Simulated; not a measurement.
# KMnF₃: spin-wave dispersion

KMnF₃, cubic, space group Pm3̄m (No. 221), a = 4.189 Å. Magnons computed with PBEsol with a Hubbard term (U − J = 4.0 eV on Mn, a chosen value on which the result depends), from exchange couplings between the atomic moments.

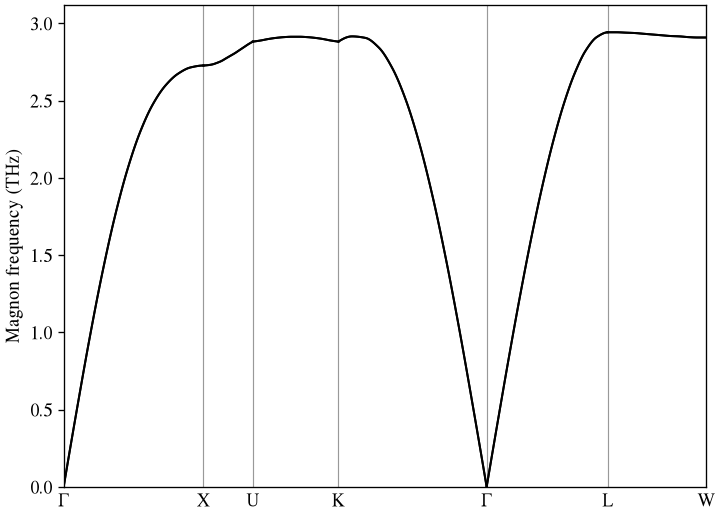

The order computed is antiferromagnetic, with moments of 4.18 μB on Mn. It is the lowest of the few orders that were tried for this material, which needn't be the order found in nature. Two branches, one for each magnetic atom of the cell and coinciding, reach up to 2.94 THz, at L. From Γ towards X the energy starts out roughly in proportion to the wavevector, as it should in an antiferromagnet. The path runs in the Brillouin zone of the magnetic cell, which is smaller than that of the crystal. Spin–orbit coupling, which would open a small gap at Γ, is left out.

Measured cost: 3.9 min on 4 threads of Arm Neoverse V1, shared host (SCF, exchange couplings and bands, from a saved state, PBEsol+U, spin-polarised, KMnF3, 10 atoms, k-mesh 4×8×8, cutoff 420 eV). The earlier runs whose files it reads are not counted.
